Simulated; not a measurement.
# Al2O3 (R-3c):Cd_Al, thermodynamic levels from a 80-atom cell

Wanted: the transition levels of a substitutional impurity in Al2O3 (R-3c), from a cell of 80 host atoms with 1 Al taken out and 1 Cd put in.

Method: place-levels on PBEsol runs: charge-transition levels and formation energies with image-charge correction and potential alignment at the atomic sites; PAW set soft_1.

**What experiment says.**

“Multi-petahertz electron interference in Cr:Al2O3 solid-state material” (2018, pmc:5906618) quotes from earlier work for Al2O3, alpha (corundum) (high-purity reference sample): band gap (optical band gap of host from absorption) 8.7 eV [literature value quoted for a high-purity sample; optical absorption edge, temperature …].

## Step 1: Starting point

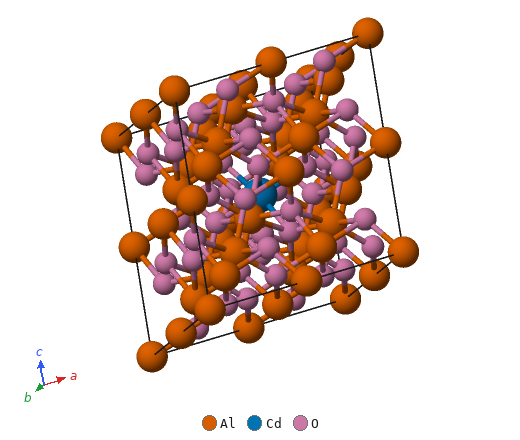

The cell as given, slightly off an axis (aluminium orange, cadmium blue, oxygen pink). Bonds to atoms that aren't drawn are left out. Some periodic images of atoms are drawn too.

The cell holds 80 atoms: 31 Al, 1 Cd and 48 O. Its edges and angles: a = 10.278 Å, b = 10.278 Å, c = 10.278 Å, α = 55.3°, β = 55.3°, γ = 55.3°. It derives from Al2O3 (space group R-3c). Nearest the centre at fractional (0.426, 0.426, 0.426): Cd2 at 0.00 Å, O49 at 1.86 Å, O20 at 1.86 Å, O26 at 1.86 Å, O47 at 1.97 Å, O25 at 1.97 Å, O18 at 1.97 Å, Al1 at 2.66 Å.

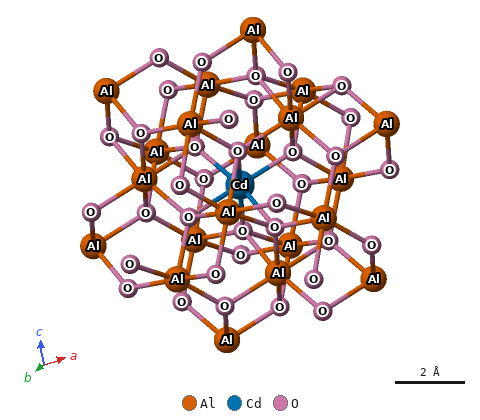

The atoms within 5 Å of the centre.

The host's dielectric constants go in as inputs: (3.29, 3.29, 3.26) for the electrons alone, (9.66, 9.66, 11.75) with the ions, from a response run on this crystal (DFPT, PBEsol) at that run's own cell.

The cell's shortest repeat is 9.5 Å.

## Step 2: Charge states

Levels follow from differences of total energies between charge states, each relaxed by itself.

Random displacements of about 0.05 Å break the site symmetry at the start, so that the relaxation can reach a distorted minimum if there is one. Forces are taken at one point at (¼, ¼, ¼). The cell holds 1 electron more than the neutral one, with a uniform background that keeps it neutral on the whole.

The sampling was tested on the host first: at the k-points planned (1x1x1 shifted 0.25 0.25 0.25) its energy lies 0.004 eV an atom from the dense-mesh value, under the bound of 0.02 eV set for this test; that bounds the host's error, not the defect's.

One of the inputs; charge, spin and start change from state to state.

Contents of qm1.relax/input.yaml:

```yaml
crystal:
  lattice:
    - [4.77330533, 2.75586912, 8.67524507]
    - [-4.77330533, 2.75586912, 8.67524507]
    - [0.0, -5.51173823, 8.67524507]
  atoms:
    - { symbol: Al, position: [0.3239766, 0.3239766, 0.3239766] }
    - { symbol: Cd, position: [0.4260234, 0.4260234, 0.4260234] }
[... 8 atom lines left out ...]
    - { symbol: Al, position: [0.3239766, 0.3239766, 0.8239766] }
[... 4 atom lines left out ...]
    - { symbol: O, position: [0.47208415, 0.125, 0.77791585] }
[... 1 atom line left out ...]
    - { symbol: O, position: [0.375, 0.22208415, 0.52791585] }
[... 1 atom line left out ...]
    - { symbol: O, position: [0.27791585, 0.47208415, 0.625] }
    - { symbol: Al, position: [0.3239766, 0.8239766, 0.3239766] }
[... 3 atom lines left out ...]
    - { symbol: O, position: [0.22208415, 0.52791585, 0.375] }
    - { symbol: O, position: [0.47208415, 0.625, 0.27791585] }
[... 2 atom lines left out ...]
    - { symbol: O, position: [0.125, 0.77791585, 0.47208415] }
[... 3 atom lines left out ...]
    - { symbol: Al, position: [0.0739766, 0.5739766, 0.5739766] }
[... 4 atom lines left out ...]
    - { symbol: O, position: [0.375, 0.72208415, 0.52791585] }
[... 2 atom lines left out ...]
    - { symbol: Al, position: [0.8239766, 0.3239766, 0.3239766] }
[... 5 atom lines left out ...]
    - { symbol: O, position: [0.52791585, 0.375, 0.22208415] }
[... 1 atom line left out ...]
    - { symbol: O, position: [0.625, 0.27791585, 0.47208415] }
    - { symbol: O, position: [0.77791585, 0.47208415, 0.125] }
[... 2 atom lines left out ...]
    - { symbol: Al, position: [0.5739766, 0.0739766, 0.5739766] }
[... 3 atom lines left out ...]
    - { symbol: O, position: [0.52791585, 0.375, 0.72208415] }
[... 5 atom lines left out ...]
    - { symbol: Al, position: [0.5739766, 0.5739766, 0.0739766] }
[... 1 atom line left out ...]
    - { symbol: O, position: [0.72208415, 0.52791585, 0.375] }
[... 14 atom lines left out ...]
    - { symbol: O, position: [0.77791585, 0.97208415, 0.625] }
  host:
    repeats: [2, 2, 2]
    atoms:
      - { symbol: Al, position: [0.6479532, 0.6479532, 0.6479532] }
      - { symbol: Al, position: [0.8520468, 0.8520468, 0.8520468] }
      # ... 8 more atoms of the perfect host
total_charge: -1
basis:
  ecutwfc: 420
  xc_grid: 2
hamiltonian:
  xc: pbesol
  pseudopotentials: { kind: paw, paw: { folder: soft_1 }, xc_functional: pbe }
kpoints:
  mp_grid: { grid: [1, 1, 1], shift: [0.25, 0.25, 0.25] }
scf:
  occupations: { method: fixed }
  max_iter: 100
output:
  forces: true
  charged_corrections:
    epsilon: [3.29, 3.29, 3.26]
    static_epsilon: [9.66, 9.66, 11.75]
    defect_position: [0.426023, 0.426023, 0.426023]
relax:
  f_tol: 0.02
  max_steps: 80
  random_displacement: { amplitude: 0.05, seed: 3971 }
checkpoint:
  write: "../qm1.relax.run"
  compress: false
  write_wavefunctions: true
  write_every: 100000
```

The run is started by

```sh
$ dft run input.yaml --threads 4 --pin off --max-ram 7536MiB --backend cpu --events-out ev --progress --plain --runs-dir out
```

The relaxed structure is kept and the sampling changed to a 2×2×2 shifted mesh.

The run of this state that the levels use, under PBEsol:

Contents of qm1.point/input.yaml:

```yaml
crystal:
  checkpoint: "../qm1.relax.run"
  host: checkpoint
total_charge: -1
basis:
  ecutwfc: 420
  xc_grid: 2
hamiltonian:
  xc: pbesol
  pseudopotentials: { kind: paw, paw: { folder: soft_1 }, xc_functional: pbe }
kpoints:
  mp_grid: { grid: [2, 2, 2], shift: [0.5, 0.5, 0.5] }
scf:
  occupations: { method: fermi_dirac, width: 0.01 }
  max_iter: 100
output:
  forces: true
  eigenvalues: true
  charged_corrections:
    epsilon: [3.29, 3.29, 3.26]
    static_epsilon: [9.66, 9.66, 11.75]
    defect_position: [0.426023, 0.426023, 0.426023]
  eigenstates: { localisation: true }
  populations: true
  band_densities: [{ bands: [v1, v1] }, { bands: [c1, c1] }]
  write_density: true
  write_potential: true
  volumetric_format: npy
checkpoint:
  read: "../qm1.relax.run"
  write: "../qm1.point.run"
  compress: false
  write_wavefunctions: false
  write_every: 100000
```

Relaxations under PBEsol at one point at (¼, ¼, ¼); times on 4 threads of Arm Neoverse V1, shared host:

```csv
charge,moment (μB),occupations,outcome,steps,largest displacement against the far atoms (Å),time
−1,0,fixed,converged,6,0.30,85 s
0,1,fixed,converged,6,0.26,2.5 min
+1,0,fixed,converged,6,0.24,66 s
+1,2,fixed,converged,5,0.23,1.8 min
```

Single points under PBEsol at a 2×2×2 shifted mesh; times on 4 threads of Arm Neoverse V1, shared host:

```csv
charge,moment (μB),occupations,outcome,time
−1,0,fermi-dirac,converged,71 s
0,1,fermi-dirac,converged,2.8 min
+1,0,fermi-dirac,converged,68 s
+1,2,fermi-dirac,converged,2.8 min
```

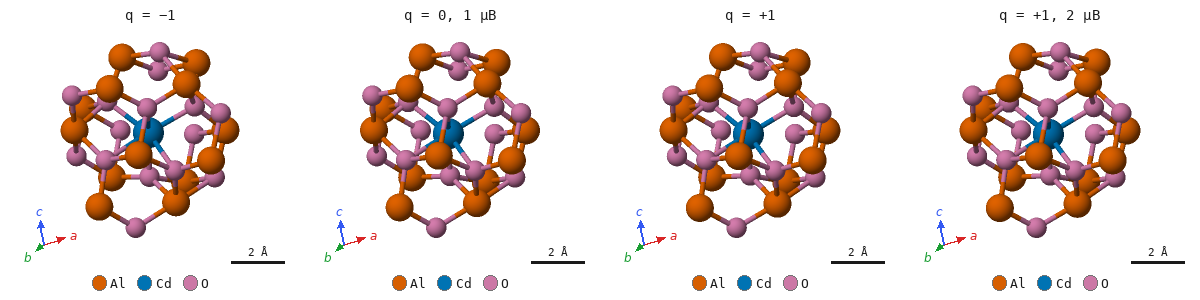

The structures near the centre after relaxation with PBEsol, by charge.

Distances (Å) from Cd2 to the nearest atoms after relaxation with PBEsol:

```csv
charge,moment (μB),1.,2.,3.,4.,5.,6.
−1,0,O 2.04,O 2.04,O 2.04,O 2.32,O 2.32,O 2.32
0,1,O 2.05,O 2.05,O 2.05,O 2.24,O 2.24,O 2.24
+1,0,O 2.05,O 2.05,O 2.05,O 2.19,O 2.19,O 2.19
+1,2,O 2.04,O 2.04,O 2.04,O 2.18,O 2.18,O 2.18
```

## Step 3: place-levels, PBEsol

A charged cell interacts with its images and the background, and its potential has another zero than the host's. place-levels removes the first by a point-charge model, screened by the static dielectric constant since the ions have relaxed around the charge, and the second by comparing potentials at atoms far from the defect.

The host is a run of the defect-free crystal in the same cutoffs, grids and k-points, so that basis and sampling errors cancel in part in the differences. The host is run in a cell of 10 atoms on a matching mesh. Its band edges are searched through the zone by a band path, so the gap is smaller than, or equal to, that on the mesh. Chemical potentials are energies per atom of Al (fcc) and Cd (hcp), run with the same functional and cutoff.

Contents of levels.point.yaml:

```yaml
host:
  run: host.point.run
states: [qm1.point.run, q0_M1.point.run, qp1.point.run, qp1_M2.point.run]
geometry_from:
  qm1.point.run: qm1.relax.run
  q0_M1.point.run: q0_M1.relax.run
  qp1.point.run: qp1.relax.run
  qp1_M2.point.run: qp1_M2.relax.run
  host.point.run: host.relax.run
chemical_potentials:
  Al:
    energy: -524.554572
    dataset: <sha256 of the dataset>
  Cd:
    energy: -8184.132561
    dataset: "<sha256 of the dataset>"
epsilon: [3.29, 3.29, 3.26]
static_epsilon: [9.66, 9.66, 11.75]
vertical:
  - { from: qm1.point.run, to: qm1.point_neutral.run }
  - { from: qp1.point.run, to: qp1.point_neutral.run }
  - { from: qp1_M2.point.run, to: qp1_M2.point_neutral.run }
```

The run is started by

```sh
$ dft place-levels levels.point.yaml -- --threads 4 --pin off --max-ram 7536MiB
```

Numbers of over 12 decimals in the logs are rounded to 6 here.

Log:

```text
[... repeated set-up lines and file paths are left out, and long positions are rounded to six places ...]
(+1/0) 0.344 eV above the valence edge, 5.694 eV under the conduction edge
(0/-1) 0.955 eV above the valence edge, 5.083 eV under the conduction edge
formation energy of charge +1: +7.730 eV with the Fermi level at the valence edge
formation energy of charge 0: +8.074 eV with the Fermi level at the valence edge
formation energy of charge -1: +9.029 eV with the Fermi level at the valence edge
vertical -1 to 0: no energy, since no alignment is typed
  the change from vertical[0].from (qm1.point.run) to vertical[0].to (qm1.point_neutral.run): by its potential at epsilon [3.29, 3.29, 3.26] it stands at 0.452 0.452 0.451, with an rms radius of about 3.1 Å (1.8 1.8 1.8 Å across the planes of the cell's [...]
vertical +1 to 0: no energy, since no alignment is typed
  the change from vertical[1].from (qp1.point.run) to vertical[1].to (qp1.point_neutral.run): by its spins about the atoms it stands at 0.432 0.433 0.432, with an rms radius of about 3.0 Å (1.7 1.7 1.7 Å across the planes of the cell's vectors); [...]
vertical +1 to 0: no energy, since no alignment is typed
  the change from vertical[2].from (qp1_M2.point.run) to vertical[2].to (qp1_M2.point_neutral.run): by its potential at epsilon [3.29, 3.29, 3.26] it stands at 0.437 0.436 0.437, with an rms radius of about 3.0 Å (1.7 1.7 1.7 Å across the planes of the cell's [...]
  edges by pbesol, gap 6.038 eV; the host is sampled to repeats of 19.09 Å
  the defect's cells are sampled to repeats of 19.09 Å, like sampling
  charge +1: -51490.5167 eV with its correction of +0.496 eV, at epsilon [9.66, 9.66, 11.75], aligned at sites: +0.2671 eV, mean over 29 atomic sites at or beyond 4.77 Å from the defect at [0.4260, 0.4260, 0.4260], with +0.000000 for the charge's moments and [...]
  charge 0: +0.000 eV for its dipole among its images, +0.000 omitted
  states[1] (q0_M1.point.run): levels filled in part (TS 0.004 eV): its energy is of no whole electron's
  charge -1: -51474.2071 eV with its correction of -0.064 eV, at epsilon [9.66, 9.66, 11.75], aligned at sites: +0.2931 eV, mean over 29 atomic sites at or beyond 4.77 Å from the defect at [0.4260, 0.4260, 0.4260], with +0.000000 for the charge's moments and [...]
  charge +1: states[2] (qp1.point.run) stands 0.151 eV higher, with a moment of 0.00 μB against 2.00
  states[2] (qp1.point.run): levels filled in part (TS 0.008 eV): its energy is of no whole electron's
  of states[3] (qp1_M2.point.run): it parts from the run at its places by a charge that spreads by about 1.7 Å along one vector (1.4 Å or more is wide), by its potential at epsilon [3.29, 3.29, 3.26], taken for that of held ions (one typed too small widens [...]
  of states[1] (q0_M1.point.run): its alignment with the host at atomic sites is doubtful: the mean over the far sites moves by -0.0558 eV from their farther parts to their nearer, more than 0.05 eV. [...]
  of states[0] (qm1.point.run): it parts from the run at its places by a charge that spreads by about 1.8 Å along one vector (1.4 Å or more is wide), by its potential at epsilon [3.29, 3.29, 3.26], taken for that of held ions (one typed too small widens it), [...]
  of states[2] (qp1.point.run): it parts from the run at its places by a charge that spreads by about 1.7 Å along one vector (1.4 Å or more is wide), by the spins about the atoms, where the cell does not tell a trapped carrier from a band state. [...]
  of vertical[0].from (qm1.point.run): its displacements don't fall off away from the defect: farther atoms stand 0.013 Å off the host's places. [...]
  vertical[0].to (qm1.point_neutral.run): levels filled in part (TS 0.004 eV): its energy is of no whole electron's
  of vertical[0].to (qm1.point_neutral.run): its displacements don't fall off away from the defect: farther atoms stand 0.013 Å off the host's places. [...]
  vertical[1].from (qp1.point.run): levels filled in part (TS 0.008 eV): its energy is of no whole electron's
  of vertical[1].from (qp1.point.run): it parts from the run at its places by a charge that spreads by about 1.7 Å along one vector (1.4 Å or more is wide), by the spins about the atoms, where the cell does not tell a trapped carrier from a band state. [...]
  vertical[1].to (qp1.point_neutral.run): levels filled in part (TS 0.005 eV): its energy is of no whole electron's
  of vertical[2].from (qp1_M2.point.run): it parts from the run at its places by a charge that spreads by about 1.7 Å along one vector (1.4 Å or more is wide), by its potential at epsilon [3.29, 3.29, 3.26], taken for that of held ions (one typed too small [...]
  vertical[2].to (qp1_M2.point_neutral.run): levels filled in part (TS 0.005 eV): its energy is of no whole electron's
  of vertical[2].to (qp1_M2.point_neutral.run): it set out from the moments of a save, which an earlier run chose (saved_moments_taken)
```

Wall time 0.5 s (4 threads of Arm Neoverse V1, shared host).

[end of part 1 of 2]

[Logs are printed without paths, hosts, clocks, repeated set-up lines and the standing remarks that a program may print on its own settings, such as how far it seeks lower states.]

[Hosts, paths, dates, database ids (printed as entryN), source tags and the programs' standing remarks are cut or masked in the printed files.]

[Where a table of states has a column of steps, it counts the stored structures, which are thinned; the runs took as many ionic steps or more.]

[A defect's name tells the site on which it was built; relaxed atoms can leave that site.]

[For some hosts the program warned that the k-mesh of the response run may be too coarse for force constants and the static dielectric constant; such warnings are not shown here.]
